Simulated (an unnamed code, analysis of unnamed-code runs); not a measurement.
# The substitutional impurity Be_Al in AlN (P6_3mc) at charge −1

Wanted: the geometry of Be_Al at charge −1 in AlN (P6_3mc), and the states that it brings. We take a cell of 96 host atoms with 1 Al taken out and 1 Be put in.

Method: plane-wave PAW DFT, LDA; relaxation and single points of a defect supercell at fixed charge in a uniform background, in the unnamed code.

### 1. The starting structure

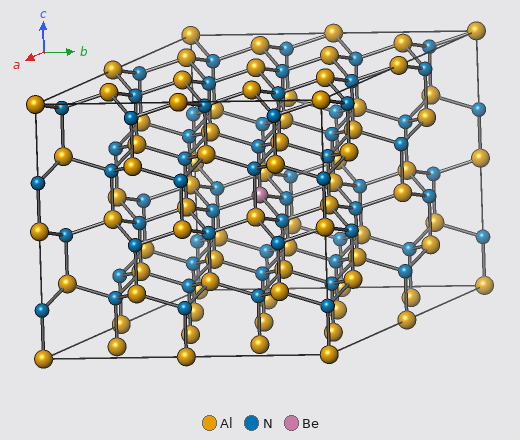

The starting structure, seen slightly off an axis (aluminium orange, nitrogen blue, beryllium pink). Some periodic images of atoms are drawn too.

The cell holds 96 atoms: 47 Al, 48 N and 1 Be. Its edges and angles: a = 10.700 Å, b = 10.700 Å, c = 9.887 Å, α = 90.0°, β = 90.0°, γ = 120.0°. It derives from AlN (space group P6_3mc). Nearest the centre at fractional (0.667, 0.667, 0.499): Be77 at 0.00 Å, N82 at 1.88 Å, N84 at 1.88 Å, N83 at 1.88 Å, N92 at 1.89 Å, Al85 at 3.05 Å, Al73 at 3.05 Å, Al87 at 3.05 Å. The cell carries charge −1.

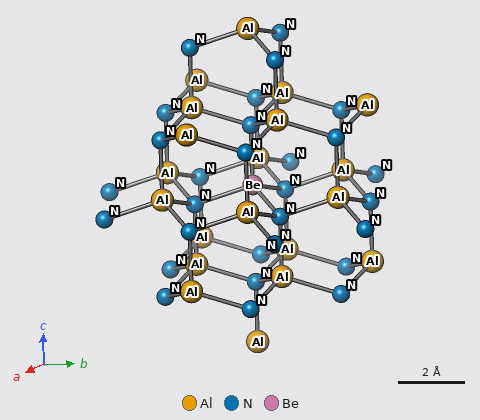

The atoms within 5 Å of the centre.

The host's dielectric constants go in as inputs: (4.50, 4.50, 4.73) for the electrons alone, (8.21, 8.21, 9.77) with the ions, from a response run on this crystal (DFPT, PBEsol) at that run's own cell.

The cell's shortest repeat is 9.9 Å.

### 2. Geometry, LDA

Each atom starts 0.05 Å or so off its site in a random direction: a symmetric start keeps its symmetry, and would miss off-centre moves and Jahn–Teller distortions. Forces are taken at the zone centre alone. The cell holds 1 electron more than the neutral one, with a uniform background that keeps it neutral on the whole.

File qm1.relax_smeared/input.yaml:

```yaml
crystal:
  lattice:
    - [4.63315671, 2.67495427, 0.0]
    - [-4.63315671, 2.67495427, 0.0]
    - [0.0, 0.0, 4.94327145]
  atoms:
    - { symbol: Al, position: [0.0, 0.33333333, 0.49700755] }
    - { symbol: Al, position: [0.33333333, 0.0, 0.49700755] }
    - { symbol: Al, position: [0.66666667, 0.66666667, 0.49700755] }
    - { symbol: Al, position: [0.0, 0.66666667, 0.99700755] }
    - { symbol: Al, position: [0.33333333, 0.33333333, 0.99700755] }
    - { symbol: Al, position: [0.66666667, 0.0, 0.99700755] }
    - { symbol: "N", position: [0.0, 0.66666667, 0.37899245] }
    - { symbol: "N", position: [0.33333333, 0.33333333, 0.37899245] }
    - { symbol: "N", position: [0.66666667, 0.0, 0.37899245] }
    - { symbol: "N", position: [0.0, 0.33333333, 0.87899245] }
    - { symbol: "N", position: [0.33333333, 0.0, 0.87899245] }
    - { symbol: "N", position: [0.66666667, 0.66666667, 0.87899245] }
  supercell: [2, 2, 2]
  defects: [{ substitution: { at: 76, symbol: Be } }]
total_charge: -1
basis:
  ecutwfc: 420
  xc_grid: 2
hamiltonian:
  xc: lda
kpoints:
  mp_grid: { grid: [1, 1, 1] }
scf:
  occupations: { method: fermi_dirac, width: 0.01 }
  max_iter: 100
output:
  forces: true
  charged_corrections: { epsilon: [4.5, 4.5, 4.73], static_epsilon: [8.21, 8.21, 9.77] }
relax:
  f_tol: 0.01
  max_steps: 80
  random_displacement: { amplitude: 0.05, seed: 7285 }
checkpoint:
  write: "../qm1.relax_smeared.run"
  compress: false
  write_wavefunctions: true
  write_every: 100000
```

Launch:

```
$ dft run input.yaml --threads 4 --pin off --max-ram 8478MiB --backend cpu --events-out ev --progress --plain --runs-dir out
```

Numbers of over 12 decimals in the logs are rounded to 6 here.

Output:

```text
[... repeated set-up lines and file paths are left out, and long positions are rounded to six places ...]
Engine: dft, aarch64-unknown-linux-gnu
Pseudopotentials: kind: paw
Pseudopotential: Al, paw, valence charge 3, recommended cutoff 420 eV (normal), Al.paw
Pseudopotential: N, paw, valence charge 5, recommended cutoff 420 eV (normal), N.paw
Pseudopotential: Be, paw, valence charge 2, recommended cutoff 420 eV (normal), Be.paw
Functional definition: SPW92
  exchange = slater_x
  correlation = pw_c
Crystal: 96 atoms, lattice volume = 980.230 Å³
Basis set: ecut = 420 eV, 19239 PW (Γ), exchange–correlation on 144×144×144 points (8 copies of the dense FFT grid, shifted against one another)
Bands: 288, of which v1, the nominal top of the filled ones, is band 192 counted from 1 (191 counted from 0)
Symmetry: 1 space group operations
k-points: 1
Non-local potential: Al, projectors of the file, l = 0: 2, l = 1: 2, l = 2: 1
Non-local potential: N, projectors of the file, l = 0: 2, l = 1: 2, l = 2: 1
Non-local potential: Be, projectors of the file, l = 0: 2, l = 1: 2, l = 2: 1
PAW form: soft (Blöchl's): semilocal exchange-correlation on the pseudo side does not see the compensation charge
PAW frozen core: Al, regenerated for the run's functional, and the local potential with it (the file was generated under x = pbe(κ = 0.804, μ = 0.219515), c = pbe(β = 0.066725))
PAW frozen core: N, regenerated for the run's functional, and the local potential with it (the file was generated under x = pbe(κ = 0.804, μ = 0.219515), c = pbe(β = 0.066725))
PAW frozen core: Be, regenerated for the run's functional, and the local potential with it (the file was generated under x = pbe(κ = 0.804, μ = 0.219515), c = pbe(β = 0.066725))
PAW one-centre angular grid: Al, 110 points (default); XC on 64 Gauss nodes
PAW one-centre angular grid: N, 110 points (default); XC on 64 Gauss nodes
PAW one-centre angular grid: Be, 110 points (default); XC on 64 Gauss nodes
Initial density: superposition of atomic densities (neutral atoms scaled as one to the charged cell's electrons: chi_scale 0, normalization atom), corrected by the library's trained network
Initial wavefunctions: pseudopotential atomic-orbital guess
Functional: x = slater, c = lda
SCF iter   1: F=—  HF=-42275.355913 eV  |F-HF|=—  |Δ(HF+E_count)|=         —  Δρ=1.18e-2  dr2=1.56e0  ethr=1.77e-3  ⟨swp⟩=6.0  Hψ=1320  notcnv=0  defer=42
preconditioner: auto → Resta (q_TF=auto, 2.334 Å⁻¹)  ε∞=4.2  [insulator: Δε(μ)=4.059 eV  Ē_g=13.016 eV  σ=0.010 eV  W_gap=1.00  n_scr=198 (ndim 8)  ℏωp=23.2 eV  f_vac=0.000  D(μ)=0.00/eV (n_scr^D=0)  ε∞_Penn≈4.2]
SCF iter   2: F=—  HF=-42274.881907 eV  |F-HF|=—  |Δ(HF+E_count)|=   4.74e-1  Δρ=3.32e-3  dr2=6.17e-2  ethr=4.07e-4  ⟨swp⟩=3.0  Hψ=475  notcnv=0  defer=87
SCF iter   3: F=—  HF=-42274.863392 eV  |F-HF|=—  |Δ(HF+E_count)|=   1.85e-2  Δρ=1.55e-3  dr2=1.46e-2  ethr=1.61e-5  ⟨swp⟩=2.0  Hψ=210  notcnv=0  defer=87
SCF iter   4: F=—  HF=-42274.857739 eV  |F-HF|=—  |Δ(HF+E_count)|=   5.65e-3  Δρ=1.67e-4  dr2=1.95e-4  ethr=3.81e-6  ⟨swp⟩=2.0  Hψ=311  notcnv=0  defer=87
SCF iter   5: F=—  HF=-42274.858713 eV  |F-HF|=—  |Δ(HF+E_count)|=   9.74e-4  Δρ=8.89e-5  dr2=7.22e-5  ethr=5.09e-8  ⟨swp⟩=2.0  Hψ=393  notcnv=0  defer=87
SCF iter   6: F=-42274.858696 eV  HF=-42274.858696 eV  |F-HF|=7.95e-7  |Δ(HF+E_count)|=   1.70e-5  Δρ=1.53e-5  dr2=1.47e-6  ethr=6.51e-10  ⟨swp⟩=3.0  Hψ=877  notcnv=0
SCF 1 converged in 6 iterations: F = -42274.858696 eV  dr2 = 1.47e-6
  greatest PAW one-centre occupation: 0.786 electrons in one spin orbital (limit 2), on the N atom at site 9 (counted from 0), in its partial waves of l = 0
relax step   1: F+E_penalty+E_count = -42274.85869564 eV  Δ(F+E_penalty+E_count) = +0.000e0 eV  max|allowed force component| = 1.995e0 eV/Å  Δτ_max = 0.0000 Å  (6 SCF iters, dr2 threshold 2.50e-6 eV, accepted)
[... the SCF cycles and remarks between the steps are left out from here to the last step ...]
relax step   2: F+E_penalty+E_count = -42276.80972315 eV  Δ(F+E_penalty+E_count) = -1.951e0 eV  max|allowed force component| = 1.074e0 eV/Å  Δτ_max = 0.0784 Å  (6 SCF iters, dr2 threshold 1.00e-4 eV, accepted)
relax step   3: F+E_penalty+E_count = -42277.60357881 eV  Δ(F+E_penalty+E_count) = -7.939e-1 eV  max|allowed force component| = 1.779e-1 eV/Å  Δτ_max = 0.0690 Å  (6 SCF iters, dr2 threshold 7.21e-5 eV, accepted)
relax step   4: F+E_penalty+E_count = -42277.61587677 eV  Δ(F+E_penalty+E_count) = -1.230e-2 eV  max|allowed force component| = 1.590e-2 eV/Å  Δτ_max = 0.0159 Å  (5 SCF iters, dr2 threshold 1.98e-6 eV, accepted)
SCF iter   1: F=—  HF=-42277.615079 eV  |F-HF|=—  |Δ(HF+E_count)|=         —  Δρ=8.56e-5  dr2=9.19e-5  ethr=4.44e-7  ⟨swp⟩=5.0  Hψ=663  notcnv=0  defer=87
SCF iter   2: F=—  HF=-42277.616034 eV  |F-HF|=—  |Δ(HF+E_count)|=   9.55e-4  Δρ=4.20e-5  dr2=2.16e-5  ethr=2.39e-8  ⟨swp⟩=1.0  Hψ=332  notcnv=0  defer=87
SCF iter   3: F=—  HF=-42277.616027 eV  |F-HF|=—  |Δ(HF+E_count)|=   6.72e-6  Δρ=1.67e-5  dr2=2.52e-6  ethr=5.64e-9  ⟨swp⟩=2.0  Hψ=346  notcnv=0  defer=87
SCF iter   4: F=—  HF=-42277.616027 eV  |F-HF|=—  |Δ(HF+E_count)|=   6.49e-7  Δρ=3.77e-6  dr2=1.58e-7  ethr=6.56e-10  ⟨swp⟩=2.0  Hψ=391  notcnv=0  defer=87
SCF iter   5: F=-42277.616027 eV  HF=-42277.616027 eV  |F-HF|=1.25e-8  |Δ(HF+E_count)|=   3.86e-8  Δρ=1.20e-6  dr2=1.58e-8  ethr=2.60e-11  ⟨swp⟩=3.0  Hψ=676  notcnv=0
SCF 5 converged in 5 iterations: F = -42277.616027 eV  dr2 = 1.58e-8
relax step   5: F+E_penalty+E_count = -42277.61602666 eV  Δ(F+E_penalty+E_count) = -1.499e-4 eV  max|allowed force component| = 8.627e-4 eV/Å  Δτ_max = 0.0014 Å  (5 SCF iters, accepted)
NSCF: frozen V_eff on 1 k-points
the band table was solved once a step of the walk had ended and its energy, with any forces and stress, was formed, with the checks that follow a solve (1393 applications of the Hamiltonian). They found nothing against the state; [...]
SCF converged after 5 iterations
Free energy (F): -42277.616027 eV
Harris-Foulkes:  -42277.616027 eV  (|F-HF|=1.25e-8)
Internal energy: -42277.616027 eV  (E = F + TS)
E sigma→0 (E₀):  -42277.616027 eV
Fermi energy:    9.292702 eV
--- Per-component energies (eV) ---
  E_band       = 689.224205
  E_kinetic    = 7668.887749
  E_local      = -10697.044049  (includes V_loc(G=0)·N_el)
  E_nonlocal   = 2760.829304
  E_hartree    = 3659.956373
  E_xc         = -4825.368836
  E_vxc        = -5176.712051  (∫ρ·V_xc dr)
  E_paw        = -26592.998901  (= ΣΔE_a)
  E_vpaw       = -1186.654458  (= ΣTr[D̂ρ^β])
  E_aug_tail   = 0.004377  (compensation charges beyond the density's cutoff)
  E_ewald      = -14258.373122
  E_core_change = 6.491078  (= ΣΔE_core)
  E_smearing   = -0.000000  (= −TS)
  E_closure    = -0.000000  (closes the sum)
  E_deformation_potential = -17.453767  (in the stress; not in F)
  Σ components = -42277.616027   (vs F -42277.616027, Δ=0.00e0)
--- Forces (eV/Å), atoms counted from 1 ---
  atom   1  Al     0.00054825    -0.00015223     0.00023276
  atom   2  Al    -0.00030621    -0.00027002     0.00004753
  [... 70 atoms left out ...]
  atom  73  Al    -0.00024568    -0.00025353    -0.00060089
  [... 1 atom left out ...]
  atom  75  Al     0.00021237     0.00010415    -0.00049994
  [... 1 atom left out ...]
  atom  77  Be    -0.00040967     0.00049796    -0.00074921
  [... 4 atoms left out ...]
  atom  82  N      0.00053729    -0.00001575     0.00038836
  atom  83  N     -0.00049069     0.00060299     0.00086291
  atom  84  N      0.00018242    -0.00084977     0.00064711
  atom  85  Al     0.00038826    -0.00007381    -0.00034527
  atom  86  Al    -0.00016126    -0.00002434    -0.00020541
  atom  87  Al     0.00037428    -0.00001146    -0.00036295
  [... 4 atoms left out ...]
  atom  92  N     -0.00006917    -0.00006688    -0.00024194
  [... 4 atoms left out ...]
  max |Σ_I F_I| component: 1.71e-5 eV/Å
--- Charged-cell corrections in eV (Makov–Payne, q = -1.000 e, ε = [8.210, 8.210, 9.770]) ---
  F (periodic)     = -42277.616027  (uncorrected; the corrections below are reported, never added to it)
  E_corr1          = +0.237661  (monopole, q²α_M/2ε̄L, of the cell on which ε is isotropic)
  F Makov-Payne    = -42277.378365  (F + E_corr1; no measured alignment; for a localised charge, not one spread in a band: unchecked)
  no potential alignment in this run, which stands beside a crystal: run the host's input off dft write-host-input, and read the two finished runs by dft place-levels (neither reads a slab, a wire or a sheet, whose cell leaves a vacuum)
--- Band table (eV) ---
  k-point 0: bands = ["-8.1331", "-7.2221", "-7.1882", "-7.1653", [... 280 left out ...] "17.3499", "17.5396", "17.6989", "17.8573"]
--- Relaxed structure (5 steps of the walk, 5 accepted, 0 SCFs on fresh bases) ---
  F+E_penalty+E_count = -42277.61602666 eV   max|allowed force component| = 8.627e-4 eV/Å
  atoms:
    - { symbol: Al, position: [-0.000459, 0.165315, 0.249169] }
    - { symbol: Al, position: [0.166032, -0.001171, 0.249169] }
    [... 70 atoms left out ...]
    - { symbol: Al, position: [0.503131, 0.666251, 0.253066] }
    [... 1 atom left out ...]
    - { symbol: Al, position: [0.830796, 0.830083, 0.253064] }
    [... 1 atom left out ...]
    - { symbol: Be, position: [0.666961, 0.666244, 0.501326] }
    [... 4 atoms left out ...]
    - { symbol: N, position: [0.506083, 0.666254, 0.442254] }
    - { symbol: N, position: [0.666962, 0.505366, 0.442246] }
    - { symbol: N, position: [0.827846, 0.827134, 0.442250] }
    - { symbol: Al, position: [0.503080, 0.666254, 0.744083] }
    - { symbol: Al, position: [0.666963, 0.502366, 0.744084] }
    - { symbol: Al, position: [0.830843, 0.830134, 0.744085] }
    [... 4 atoms left out ...]
    - { symbol: N, position: [0.666962, 0.666249, 0.683939] }
    [... 4 atoms left out ...]
```

It took 32 s on 4 threads of Arm Neoverse V1, shared host; peak memory 1.2 GiB; 2 min of CPU time.

Relaxation path:

| step | energy less that of the first step (eV) | largest force component (eV/Å) |
| --- | --- | --- |
| 1 | 0.0000 | 1.9950 |
| 2 | -1.9510 | 1.0744 |
| 3 | -2.7449 | 0.1779 |
| 4 | -2.7572 | 0.0159 |
| 5 | -2.7573 | 0.0009 |

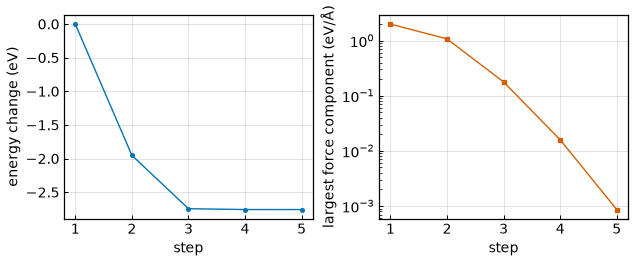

Energy and largest force along the relaxation.

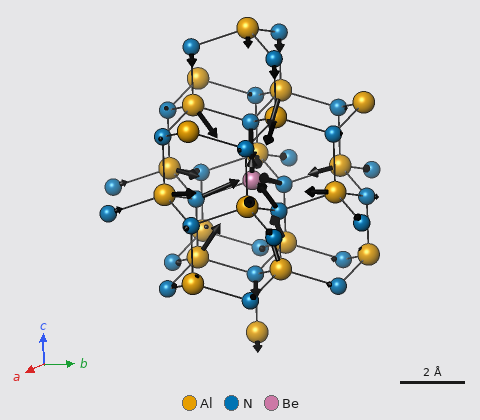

Displacements in the relaxation from the typed sites near the centre, exaggerated, the mean shift taken out; the longest in the cell stands for 0.07 Å.

The atoms that moved most (Å, from the sites as typed, ahead of the random displacement, the mean shift of all atoms taken out):

```csv
atom,dx,dy,dz,length
N82,0.054,0.031,0.026,0.067
N84,0.000,-0.062,0.026,0.067
N83,-0.054,0.031,0.026,0.067
N92,0.000,0.000,-0.056,0.056
Al73,0.026,0.015,0.044,0.054
Al75,0.000,-0.030,0.044,0.054
Al74,-0.026,0.015,0.044,0.054
Al87,0.000,-0.030,-0.044,0.054
```

The largest force component ends at 0.0009 eV/Å, within the tolerance of 0.01 eV/Å. The energy fell by 2.76 eV, counted from the randomly displaced start.

Neighbours of Be77 at the end:

```csv
atom,distance (Å)
N92,1.805
N83,1.818
N82,1.818
N84,1.818
Al86,2.972
Al85,2.972
Al87,2.972
Al73,3.016
Al74,3.016
Al75,3.016
Al52,3.045
Al78,3.045
Al30,3.045
Al28,3.045
Al76,3.045
Al54,3.045
```

[end of part 1 of 2]

[Logs are printed without paths, hosts, clocks, repeated set-up lines and the standing remarks that a program may print on its own settings, such as how far it seeks lower states.]

[Hosts, paths, dates, database ids (printed as entryN), source tags and the programs' standing remarks are cut or masked in the printed files.]

[A defect's name tells the site on which it was built; relaxed atoms can leave that site.]

[For some hosts the program warned that the k-mesh of the response run may be too coarse for force constants and the static dielectric constant; such warnings are not shown here.]
